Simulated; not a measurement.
# GaSb: Cl on a Sb site, part 2 of 3

Aim: put Cl on a Sb site into a supercell of GaSb (F-43m host), relax it, and see where its spin, its levels and any extra charge sit.

DFT PBE, scalar-relativistic, plane waves, PAW. Earlier steps stand in the parts before.

## 4. The neutral defect

The COD entry's cell or inner coordinates are ideal or old and differ from later refinements, so a difference from it is no clean test against experiment.

input.yaml reads:

```yaml
crystal:
  lattice:
    - [0.0, 9.177, 9.177]
    - [9.177, 0.0, 9.177]
    - [9.177, 9.177, 0.0]
  atoms:
    - { symbol: Ga, position: [-0.0029080328, -0.0013778441, -0.0032783228], spin: 0.2 }
    - { symbol: Ga, position: [-0.0029497441, -0.0013580979, 0.3409612907], spin: 0.2 }
    - { symbol: Ga, position: [-0.00126159, 0.0012070843, 0.666568563] }
    - { symbol: Ga, position: [0.0033921808, 0.3212845026, 0.0044759296], spin: 0.2 }
    - { symbol: Ga, position: [-0.0007145006, 0.3370814539, 0.3318089605] }
    - { symbol: Ga, position: [-0.0007882661, 0.336817128, 0.6655266426] }
    - { symbol: Ga, position: [-0.0006838437, 0.6665708182, -0.0007708304] }
    - { symbol: Ga, position: [-0.0020548578, 0.6709658291, 0.3322991643] }
    - { symbol: Ga, position: [-0.0005132554, 0.6660559349, 0.6684325353] }
    - { symbol: Ga, position: [0.3447668158, -0.0039763765, -0.0037878907], spin: 0.2 }
    - { symbol: Ga, position: [0.3326706293, 0.0024622684, 0.3330042514] }
    - { symbol: Ga, position: [0.332653728, 0.0023677099, 0.6650524168] }
    - { symbol: Ga, position: [0.3312847537, 0.3368507745, -0.0003213335] }
    - { symbol: Ga, position: [0.3312661017, 0.3378807338, 0.3321284131] }
    - { symbol: Ga, position: [0.3313295591, 0.3365237665, 0.6657174421] }
    - { symbol: Ga, position: [0.3324849112, 0.6705597895, -0.001862419] }
    - { symbol: Ga, position: [0.3324823649, 0.6705059063, 0.3321055201] }
    - { symbol: Ga, position: [0.3318834134, 0.6685423947, 0.6663771031] }
    - { symbol: Ga, position: [0.6663663551, 0.0013460144, -0.0009933829] }
    - { symbol: Ga, position: [0.6647113673, 0.002738319, 0.3327131523] }
    - { symbol: Ga, position: [0.6666215422, 0.0012118637, 0.6660079461] }
    - { symbol: Ga, position: [0.6647057318, 0.3367468349, -0.0001740419] }
    - { symbol: Ga, position: [0.6647064736, 0.3367654781, 0.3318573241] }
    - { symbol: Ga, position: [0.6659553976, 0.3347855678, 0.6661382316] }
    - { symbol: Ga, position: [0.6701743197, 0.6652698638, -0.001166274] }
    - { symbol: Ga, position: [0.6663112197, 0.6686394676, 0.3319093308] }
    - { symbol: Ga, position: [0.6663344865, 0.6685768406, 0.6662938593] }
    - { symbol: Cl, position: [0.115692616, 0.0028376882, 0.1076616809], spin: 0.2 }
    - { symbol: Sb, position: [0.0828965304, 0.0864387156, 0.4157527518] }
    - { symbol: Sb, position: [0.0828695681, 0.0862184813, 0.7483061782] }
    - { symbol: Sb, position: [0.0820512568, 0.4150323832, 0.0824749526] }
    - { symbol: Sb, position: [0.0812159254, 0.4213189743, 0.4155659062] }
    - { symbol: Sb, position: [0.0820885343, 0.4144659606, 0.7543582567] }
    - { symbol: Sb, position: [0.0826116536, 0.75022377, 0.0824480916] }
    - { symbol: Sb, position: [0.0826292915, 0.750138915, 0.418263529] }
    - { symbol: Sb, position: [0.082015303, 0.7510870845, 0.7500648247] }
    - { symbol: Sb, position: [0.4157917943, 0.0861460726, 0.0831373356] }
    - { symbol: Sb, position: [0.4150385316, 0.0872521925, 0.4154402201] }
    - { symbol: Sb, position: [0.4160093402, 0.0858527915, 0.7480711314] }
    - { symbol: Sb, position: [0.4147444429, 0.4209562012, 0.0820046687] }
    - { symbol: Sb, position: [0.4147254496, 0.4208674457, 0.4157682259] }
    - { symbol: Sb, position: [0.4157440379, 0.4184354478, 0.749529137] }
    - { symbol: Sb, position: [0.4208269889, 0.7479484933, 0.0822425401] }
    - { symbol: Sb, position: [0.4161005047, 0.7526095905, 0.4161712543] }
    - { symbol: Sb, position: [0.4161216659, 0.7525238814, 0.7483366391] }
    - { symbol: Sb, position: [0.7484297841, 0.0861639725, 0.0829077618] }
    - { symbol: Sb, position: [0.748579588, 0.086168657, 0.4152517088] }
    - { symbol: Sb, position: [0.7494145121, 0.0842691512, 0.749576011] }
    - { symbol: Sb, position: [0.7537099431, 0.4143127027, 0.0825790129] }
    - { symbol: Sb, position: [0.7490711332, 0.4185509639, 0.4159487442] }
    - { symbol: Sb, position: [0.7490172698, 0.4184772648, 0.7496074867] }
    - { symbol: Sb, position: [0.7502915346, 0.7511766129, 0.0819555063] }
    - { symbol: Sb, position: [0.7481228369, 0.7528328142, 0.4160952271] }
    - { symbol: Sb, position: [0.7504485573, 0.7510148393, 0.7496834282] }
magnetization:
  spin_polarized: true
basis:
  ecutwfc: 420
  fft_grid_basis: typed
kpoints:
  mp_grid: { grid: [1, 1, 1] }
hamiltonian:
  xc: pbe
  pseudopotentials: { kind: paw }
scf:
  occupations: { method: gaussian, width: 0.05 }
output:
  forces: true
  stress: false
  eigenvalues: true
  bader: true
  write_density: true
  volumetric_format: npy
  populations: true
```

On the command line:

```sh
$ dft run input.yaml --threads 8 --pin off --max-ram 16384MiB --backend cpu --events-out ev --progress --plain --runs-dir out
```

Output:

```text
Warning: RAYON_NUM_THREADS=8 ignored (pool sized by the plan → 8); use --threads N
[... 10 set-up lines as earlier in the session ...]
Crystal: 54 atoms, lattice volume = 1545.725 Å³
Basis set: ecut = 420 eV, 30395 PW (Γ), exchange–correlation on 180×180×180 points (8 copies of the dense FFT grid, shifted against one another)
Bands: 450, of which v1, the nominal top of the filled ones, is band 374 counted from 1 (373 counted from 0)
[... 2 set-up lines as earlier in the session ...]
Magnetic group: BNS 1.1 (UNI 1), of the structure as read, at distance tolerance 1.2e-4 Å
k-points: 1
[... 8 set-up lines as earlier in the session ...]
Starting moments: Σ|m| = 1 μB on 5 of 54 sites
[... 2 set-up lines as earlier in the session ...]
SCF iter   1: F=—  HF=-271821.461742 eV  |F-HF|=—  |Δ(HF+E_count)|=         —  Δρ=2.13e-2 (↑2.13e-2 ↓2.10e-2)  dr2=9.11e1  dr2_m=3.24e-1  M=0.177 μB ∫|m|=0.245 μB  β_m=0.30  ethr=3.10e-3  ⟨swp⟩=6.0  Hψ=3248  notcnv=0  defer=21
preconditioner: auto → Resta (q_TF=auto, 2.417 Å⁻¹)  ε∞=3.4  [insulator: Δε(μ)=0.072 eV  Ē_g=13.506 eV  σ=0.050 eV  W_gap=0.68  n_scr=338 (ndim 8)  ℏωp=20.9 eV  f_vac=0.010  D(μ)=23.71/eV (n_scr^D=112)  ε∞_Penn≈3.4]
spin=Collinear: Resta preconditioning applied to the charge; magnetization (m = ρ↑ − ρ↓) channel mixes plain (no charge-response kernel on spin).
SCF iter   2: F=—  HF=-271812.797552 eV  |F-HF|=—  |Δ(HF+E_count)|=    8.66e0  Δρ=1.27e-2 (↑1.21e-2 ↓1.27e-2)  dr2=9.43e0  dr2_m=1.66e-1  M=0.000 μB ∫|m|=0.093 μB  β_m=0.30  ethr=3.10e-3  ⟨swp⟩=3.0  Hψ=1570  notcnv=0  defer=124
SCF iter   3: F=—  HF=-271811.941637 eV  |F-HF|=—  |Δ(HF+E_count)|=   8.56e-1  Δρ=9.02e-3 (↑8.67e-3 ↓9.02e-3)  dr2=4.63e0  dr2_m=8.30e-2  M=0.000 μB ∫|m|=0.071 μB  β_m=0.30  ethr=1.26e-3  ⟨swp⟩=2.0  Hψ=1045  notcnv=0  defer=132
SCF iter   4: F=—  HF=-271811.451953 eV  |F-HF|=—  |Δ(HF+E_count)|=   4.90e-1  Δρ=2.47e-3 (↑2.47e-3 ↓2.32e-3)  dr2=4.39e-1  dr2_m=4.14e-2  M=0.000 μB ∫|m|=0.076 μB  β_m=0.30  ethr=6.18e-4  ⟨swp⟩=3.5  Hψ=1289  notcnv=0  defer=136
SCF iter   5: F=—  HF=-271811.481042 eV  |F-HF|=—  |Δ(HF+E_count)|=   2.91e-2  Δρ=1.52e-3 (↑1.52e-3 ↓1.39e-3)  dr2=6.13e-2  dr2_m=2.07e-2  M=0.000 μB ∫|m|=0.041 μB  β_m=0.30  ethr=5.87e-5  ⟨swp⟩=2.0  Hψ=1364  notcnv=0  defer=136
SCF iter   6: F=—  HF=-271811.515871 eV  |F-HF|=—  |Δ(HF+E_count)|=   3.48e-2  Δρ=1.04e-3 (↑1.04e-3 ↓1.03e-3)  dr2=2.29e-2  dr2_m=1.03e-2  M=0.000 μB ∫|m|=0.032 μB  β_m=0.30  ethr=8.19e-6  ⟨swp⟩=2.0  Hψ=1245  notcnv=0  defer=136
SCF iter   7: F=—  HF=-271811.547444 eV  |F-HF|=—  |Δ(HF+E_count)|=   3.16e-2  Δρ=6.82e-4 (↑6.08e-4 ↓6.82e-4)  dr2=3.30e-3  dr2_m=5.15e-3  M=0.000 μB ∫|m|=0.024 μB  β_m=0.30  ethr=3.07e-6  ⟨swp⟩=2.0  Hψ=1252  notcnv=0  defer=136
Mixer restart at iter 7: flushing history
spin-set hold released at iteration 7 (site moments contracting): the magnetisation degrees of freedom join the quasi-Newton model from the next iteration; the mixer history was flushed
SCF iter   8: F=—  HF=-271811.549444 eV  |F-HF|=—  |Δ(HF+E_count)|=   2.00e-3  Δρ=4.70e-4 (↑4.48e-4 ↓4.70e-4)  dr2=1.79e-3  dr2_m=2.57e-3  M=0.000 μB ∫|m|=0.019 μB  β_m=0.65  ethr=4.41e-7  ⟨swp⟩=2.0  Hψ=1085  notcnv=0  defer=136
SCF iter   9: F=—  HF=-271811.553673 eV  |F-HF|=—  |Δ(HF+E_count)|=   4.23e-3  Δρ=5.59e-5 (↑4.69e-5 ↓5.59e-5)  dr2=2.29e-4  dr2_m=3.85e-6  M=0.000 μB ∫|m|=0.004 μB  β_m=0.59  ethr=2.40e-7  ⟨swp⟩=2.0  Hψ=1252  notcnv=0  defer=136
SCF iter  10: F=—  HF=-271811.553803 eV  |F-HF|=—  |Δ(HF+E_count)|=   1.30e-4  Δρ=2.96e-5 (↑2.82e-5 ↓2.96e-5)  dr2=6.84e-5  dr2_m=9.16e-7  M=0.000 μB ∫|m|=0.002 μB  β_m=0.80  ethr=3.06e-8  ⟨swp⟩=2.0  Hψ=1252  notcnv=0  defer=136
SCF iter  11: F=—  HF=-271811.554650 eV  |F-HF|=—  |Δ(HF+E_count)|=   8.47e-4  Δρ=9.57e-6 (↑9.57e-6 ↓9.03e-6)  dr2=1.11e-5  dr2_m=6.50e-8  M=0.000 μB ∫|m|=0.000 μB  β_m=0.86  ethr=9.15e-9  ⟨swp⟩=2.0  Hψ=1320  notcnv=0  defer=136
SCF iter  12: F=—  HF=-271811.554675 eV  |F-HF|=—  |Δ(HF+E_count)|=   2.49e-5  Δρ=3.15e-6 (↑3.12e-6 ↓3.15e-6)  dr2=1.47e-6  dr2_m=4.21e-9  M=0.000 μB ∫|m|=0.000 μB  β_m=0.80  ethr=1.48e-9  ⟨swp⟩=2.0  Hψ=1252  notcnv=0  defer=136
SCF iter  13: F=—  HF=-271811.554675 eV  |F-HF|=—  |Δ(HF+E_count)|=   5.34e-7  Δρ=1.13e-6 (↑1.13e-6 ↓1.12e-6)  dr2=1.20e-7  dr2_m=1.63e-9  M=0.000 μB ∫|m|=0.000 μB  β_m=0.73  ethr=1.97e-10  ⟨swp⟩=2.0  Hψ=1252  notcnv=0  defer=136
SCF iter  14: F=-271811.554675 eV  HF=-271811.554675 eV  |F-HF|=4.54e-9  |Δ(HF+E_count)|=   3.52e-8  Δρ=4.22e-7 (↑4.22e-7 ↓4.01e-7)  dr2=1.63e-8  dr2_m=4.66e-10  M=-0.000 μB ∫|m|=0.000 μB  ethr=1.34e-11  ⟨swp⟩=15.0  Hψ=4649  notcnv=0
SCF 1 converged in 14 iterations: F = -271811.554675 eV  dr2 = 1.63e-8
WARN: the starting moments were not kept: the SCF closed with an absolute magnetisation of 6.6e-5 μB, where they sum to 1 μB in size (5 sites). That is at most 0.1 of that sum. Measured as dr2_m measures the in/out step, that magnetisation stands 4.9e-11 eV from none, at or under the dr2_threshold of 1.0e-7 eV: it is no larger than a step whose dr2_m would equal this threshold. The system may hold no moment; this SCF shows only that its start led to no more than that. To try another start: raise the starting moments (crystal.atoms[].spin, magnetization.per_species, magnetization.initial_magnetization, or on a non-collinear deck that types none of these the spinor_matrix: blocks that start its atoms; where the total moment is fixed, keep their sum and leave initial_magnetization as it is; typed ones take the place of any that the run laid by itself, positive ones on a crystal's lanthanoids without a Hubbard term where scf.initial_density.shell_occupations: [] is typed) or, if the notice of its spin-set hold's release reads "site moments contracting" or "site moments show no strong build", lengthen the hold (scf.mixing.spin_hold: { on: { confirm: 4 } }). Each may lead to a state that holds a moment. A second SCF, from the converged charge density, with the starting moments and any scf.initial_density.shell_occupations laid on it anew, would have followed, and was not run: the deck does not ask for one (magnetization.retry_lost_moments is false, the default). To let it run, set magnetization.retry_lost_moments: true and run the deck again, where that key's refused combinations let it; where memory then withholds it, that run's warning says so.
SCF converged after 14 iterations
Magnetization: -0.0000 μB (374.0000 up, 374.0000 down)
Absolute magnetization: 0.0001 μB (∫|ρ↑−ρ↓|, with the PAW one-centre terms)
Spin contamination: 0.0000 ħ² per cell (⟨S²⟩ above its minimum at these occupations)
Per-site moments (μB) at R_I (Å): [(-1.6463292339375936e-6, 1.0775986652995961), (-1.6203548555007676e-6, 1.0755390300987702), (2.0488470098695106e-7, 1.0898282192511934), (-1.724625312767607e-6, 1.092340509696318), (8.351188807461451e-8, 1.090247283756957), (8.16057593462527e-8, 1.0903853024664718), (3.307212983971545e-7, 1.0885485394077525), (4.1241282476636844e-8, 1.091239797016592), (3.2871310356252434e-7, 1.0886247027101468), (-1.381640708766446e-6, 1.0519462358690763), (1.0530328392568649e-7, 1.0910327365102217), (1.0546969527906055e-7, 1.0911160113042955), (8.620648676657387e-8, 1.0897673015580533), (-1.3788652608728873e-8, 1.0930029610084675), (7.896264251027207e-8, 1.0898438267486694), (3.935375626084457e-8, 1.091059796653465), (4.204142030582748e-8, 1.0912122717077697), (1.1062881790502534e-7, 1.0922122891798411), (2.0694369048563153e-7, 1.0902954680970238), (1.1086216689563024e-7, 1.0913699152180754), (2.0832490072716793e-7, 1.0902427803370174), (9.168902868342232e-8, 1.0902559032599333), (9.246894501922802e-8, 1.090061476241868), (1.464967252500138e-7, 1.0936130640909363), (3.12057439435875e-7, 1.0891595750041125), (1.2095342773685495e-7, 1.092588458317849), (1.1468202191323412e-7, 1.092537492180362), (-5.445042101773396e-6, 1.0519462358690763), (6.893606514801577e-7, 1.0865894826298732), (6.870515366531698e-7, 1.086464581497643), (6.913670325590095e-7, 1.0897673015580533), (1.9139484338710373e-7, 1.091239797016592), (6.87979103607684e-7, 1.0898438267486694), (7.408296250703576e-7, 1.0860982248033082), (7.385287481501917e-7, 1.0865424566466746), (9.412088055801778e-8, 1.0891534991753917), (6.669730031353573e-7, 1.0857404198481044), (9.329447597002252e-8, 1.0910327365102217), (6.636761316647075e-7, 1.085985501598791), (1.8651202129558535e-7, 1.091059796653465), (1.871429578120949e-7, 1.0912122717077697), (-1.5996719027705247e-8, 1.0932531967641743), (7.308843876514439e-7, 1.0848052620970419), (-4.231690102503475e-8, 1.0918685949862368), (-3.9056940247273446e-8, 1.0919309705202953), (6.606197617465747e-7, 1.0875668625591697), (6.567000967345784e-7, 1.0868212322871724), (1.7890623698472587e-8, 1.0898282192511934), (6.858375593281144e-7, 1.090061476241868), (-1.8757159284132254e-8, 1.0931756104004162), (-1.6048012344308556e-8, 1.093225228421256), (8.183610883682715e-8, 1.0885485394077525), (-3.421910601227032e-8, 1.092026522824465), (9.388069136012446e-8, 1.0886247027101468)]
Free energy (F): -271811.554675 eV
Harris-Foulkes:  -271811.554675 eV  (|F-HF|=4.54e-9)
Internal energy: -271811.554661 eV  (E = F + TS)
E sigma→0 (E₀):  -271811.554668 eV
Entropy (-TS):   -0.000014 eV (-0.000 meV/atom)
Fermi energy:    7.697491 eV
--- Per-component energies (eV) ---
  E_band       = -6861.603507
  E_kinetic    = 8708.370118
  E_local      = -104971.753417  (includes V_loc(G=0)·N_el)
  E_nonlocal   = 20946.299147
  E_hartree    = 48343.724494
  E_xc         = -5566.377658
  E_vxc        = -4184.407699  (∫ρ·V_xc dr)
  E_paw        = -173367.178143  (= ΣΔE_a)
  E_vpaw       = -24047.545016  (= ΣTr[D̂ρ^β])
  E_aug_tail   = -0.002618  (compensation charges beyond the density's cutoff)
  E_ewald      = -65904.636586
  E_smearing   = -0.000014  (= −TS)
  E_closure    = 0.000000  (closes the sum)
  Σ components = -271811.554675   (vs F -271811.554675, Δ=0.00e0)
--- Forces (eV/Å), atoms counted from 1 ---
  atom   1  Ga     0.02224540     0.01512906     0.01955320
  atom   2  Ga    -0.02175067    -0.01281737     0.02280581
  atom   3  Ga     0.00115709     0.00098846    -0.00169240
  atom   4  Ga    -0.03204739     0.04883440    -0.03001609
  atom   5  Ga    -0.00303824     0.00234158    -0.00358453
  atom   6  Ga    -0.00333053     0.00208488    -0.00112168
  atom   7  Ga     0.00648946     0.00552915     0.00921071
  atom   8  Ga    -0.00475927     0.00421385     0.00228386
  atom   9  Ga    -0.00416529    -0.00783027     0.01047464
  atom  10  Ga     0.01673625    -0.01914109    -0.01630312
  atom  11  Ga     0.00562815     0.00190725     0.00500717
  atom  12  Ga    -0.00183185    -0.00571278     0.00547825
  atom  13  Ga    -0.00622635     0.00069994    -0.00346050
  atom  14  Ga    -0.00372592     0.00304081    -0.00330836
  atom  15  Ga    -0.00170788     0.00454310    -0.00197672
  atom  16  Ga     0.00127803     0.00287173    -0.00407720
  atom  17  Ga    -0.00305642    -0.00035629    -0.00381137
  atom  18  Ga    -0.00232748     0.00152354     0.00388877
  atom  19  Ga    -0.00676099     0.00208397     0.00365186
  atom  20  Ga     0.00524908    -0.00487690    -0.00165015
  atom  21  Ga    -0.00044628     0.00756107     0.00185848
  atom  22  Ga    -0.00463569     0.00079582    -0.00333189
  atom  23  Ga     0.00031322     0.00557501    -0.00326190
  atom  24  Ga     0.00118274     0.00028635     0.00113301
  atom  25  Ga     0.00787914    -0.00806418     0.00926972
  atom  26  Ga     0.00453022     0.00161737    -0.00233042
  atom  27  Ga    -0.00221881    -0.00419745    -0.00234786
  atom  28  Cl     0.01379377    -0.01463700     0.00127688
  atom  29  Sb    -0.00794747    -0.01734780     0.01007979
  atom  30  Sb     0.01419775     0.00591921     0.01110105
  atom  31  Sb    -0.03060270    -0.00606880    -0.03272101
  atom  32  Sb     0.00480334    -0.00506760    -0.00724145
  atom  33  Sb    -0.00288896     0.01770107    -0.02043014
  atom  34  Sb     0.00085245    -0.01055712     0.00245748
  atom  35  Sb     0.01294133    -0.00394070     0.00406545
  atom  36  Sb     0.00489552    -0.00559260    -0.00737834
  atom  37  Sb     0.01574946    -0.01603992    -0.00885789
  atom  38  Sb    -0.00315030     0.00333875    -0.00242276
  atom  39  Sb     0.01797384    -0.01409909    -0.00964213
  atom  40  Sb    -0.00795233    -0.00244692     0.00586612
  atom  41  Sb     0.00298822     0.00787445     0.00666894
  atom  42  Sb    -0.00025896     0.00068883     0.00263542
  atom  43  Sb     0.00942779    -0.00894873     0.00330060
  atom  44  Sb    -0.00093628     0.00328487    -0.00078238
  atom  45  Sb    -0.00215558     0.00086619    -0.00039870
  atom  46  Sb     0.01008105     0.01107322     0.01854243
  atom  47  Sb    -0.00493556    -0.01381711     0.01354691
  atom  48  Sb     0.00202506    -0.00065417     0.00048174
  atom  49  Sb    -0.02029040     0.01937263    -0.00872647
  atom  50  Sb     0.00333970     0.00125355    -0.00018874
  atom  51  Sb    -0.00085786    -0.00348647     0.00000572
  atom  52  Sb    -0.00629759    -0.00498953     0.00406302
  atom  53  Sb    -0.00079083     0.00110030    -0.00161454
  atom  54  Sb     0.00533969     0.00658691     0.00397335
  max |Σ_I F_I| component: 3.85e-6 eV/Å
--- Band table (eV) ---
[... 2 lines left out ...]
--- Löwdin populations: 54 sites ---
  site symbol       q [e]    m [muB]
     0     Ga     13.1171    -0.0000
     1     Ga     13.1164    -0.0000
     2     Ga     13.2654     0.0000
     3     Ga     13.1959    -0.0000
     4     Ga     13.2513     0.0000
     5     Ga     13.2513     0.0000
     6     Ga     13.2807     0.0000
     7     Ga     13.2521     0.0000
     8     Ga     13.2807     0.0000
     9     Ga     13.1079    -0.0000
    10     Ga     13.2504     0.0000
    11     Ga     13.2504     0.0000
    12     Ga     13.2507     0.0000
    13     Ga     13.2508    -0.0000
    14     Ga     13.2506     0.0000
    15     Ga     13.2516     0.0000
    16     Ga     13.2516     0.0000
    17     Ga     13.2455     0.0000
    18     Ga     13.2648     0.0000
    19     Ga     13.2506     0.0000
    20     Ga     13.2647     0.0000
    21     Ga     13.2512     0.0000
    22     Ga     13.2510     0.0000
    23     Ga     13.2467     0.0000
    24     Ga     13.2821     0.0000
    25     Ga     13.2455     0.0000
    26     Ga     13.2455     0.0000
    27     Cl      7.1527    -0.0000
    28     Sb     14.7098     0.0000
    29     Sb     14.7099     0.0000
    30     Sb     14.6969     0.0000
    31     Sb     14.6993     0.0000
    32     Sb     14.6965     0.0000
    33     Sb     14.6867     0.0000
    34     Sb     14.6869     0.0000
    35     Sb     14.7005     0.0000
    36     Sb     14.7119     0.0000
    37     Sb     14.7040    -0.0000
    38     Sb     14.7122     0.0000
    39     Sb     14.6996     0.0000
    40     Sb     14.6998     0.0000
    41     Sb     14.7125    -0.0000
    42     Sb     14.6871     0.0000
    43     Sb     14.7121    -0.0000
    44     Sb     14.7121    -0.0000
    45     Sb     14.7119     0.0000
    46     Sb     14.7118     0.0000
    47     Sb     14.7031    -0.0000
    48     Sb     14.6962     0.0000
    49     Sb     14.7127    -0.0000
    50     Sb     14.7127    -0.0000
    51     Sb     14.7012     0.0000
    52     Sb     14.7123    -0.0000
    53     Sb     14.7013     0.0000
  spilling = 0.001502 (of n_electrons = 748.000000)
--- Bader charges: 54 sites ---
  site symbol  charge [e]  shift [e]    m [muB]
     0     Ga      0.4676     0.0004     0.0000
     1     Ga      0.4692     0.0004     0.0000
     2     Ga      0.3691     0.0007     0.0000
     3     Ga      0.3136     0.0003     0.0000
     4     Ga      0.3975     0.0008     0.0000
     5     Ga      0.3974     0.0008     0.0000
     6     Ga      0.3559     0.0007     0.0000
     7     Ga      0.3996     0.0008     0.0000
     8     Ga      0.3559     0.0007     0.0000
     9     Ga      0.4878     0.0004     0.0000
    10     Ga      0.4018     0.0008     0.0000
    11     Ga      0.4017     0.0008     0.0000
    12     Ga      0.3986     0.0008     0.0000
    13     Ga      0.4009     0.0008     0.0000
    14     Ga      0.3986     0.0008     0.0000
    15     Ga      0.4006     0.0008     0.0000
    16     Ga      0.4006     0.0008     0.0000
    17     Ga      0.4092     0.0008     0.0000
    18     Ga      0.3705     0.0007     0.0000
    19     Ga      0.4011     0.0008     0.0000
    20     Ga      0.3706     0.0007     0.0000
    21     Ga      0.3978     0.0008     0.0000
    22     Ga      0.3979     0.0008     0.0000
    23     Ga      0.4083     0.0008     0.0000
    24     Ga      0.3562     0.0007     0.0000
    25     Ga      0.4090     0.0008     0.0000
    26     Ga      0.4090     0.0008     0.0000
    27     Cl     -0.6675     0.0002     0.0000
    28     Sb     -0.3842     0.0007     0.0000
    29     Sb     -0.3842     0.0007     0.0000
    30     Sb     -0.3661     0.0007     0.0000
    31     Sb     -0.3911     0.0008     0.0000
    32     Sb     -0.3660     0.0007     0.0000
    33     Sb     -0.3581     0.0007     0.0000
    34     Sb     -0.3582     0.0007     0.0000
    35     Sb     -0.3921     0.0007     0.0000
    36     Sb     -0.3874     0.0007     0.0000
    37     Sb     -0.3964     0.0008     0.0000
    38     Sb     -0.3875     0.0007     0.0000
    39     Sb     -0.3917     0.0008     0.0000
    40     Sb     -0.3919     0.0008     0.0000
    41     Sb     -0.4072     0.0008     0.0000
    42     Sb     -0.3597     0.0007     0.0000
    43     Sb     -0.4064     0.0008     0.0000
    44     Sb     -0.4063     0.0008     0.0000
    45     Sb     -0.3856     0.0007     0.0000
    46     Sb     -0.3858     0.0007     0.0000
    47     Sb     -0.3974     0.0007     0.0000
    48     Sb     -0.3675     0.0007     0.0000
    49     Sb     -0.4072     0.0008     0.0000
    50     Sb     -0.4072     0.0008     0.0000
    51     Sb     -0.3933     0.0007     0.0000
    52     Sb     -0.4065     0.0008     0.0000
    53     Sb     -0.3934     0.0007     0.0000
  estimated error of the sums over rays = 4.8e-4 e
```

Wall time 3.2 min (8 threads of Arm Neoverse N1, shared host); peak memory 3.9 GiB.

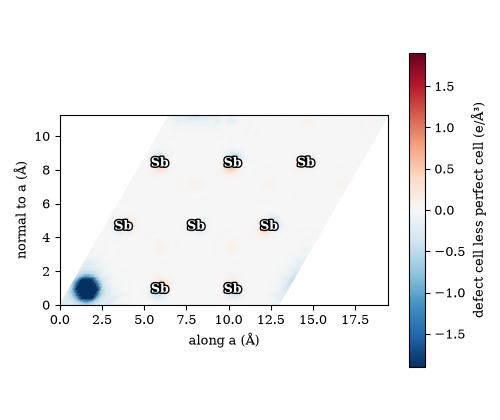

Density of the defect cell less that of the perfect one in a lattice plane of the grid's cell (edges 12.98 and 12.98 Å, at 0.084 of the third edge), which holds Sb; moved atoms show as pairs of gain and loss.

[end of part 2 of 3]
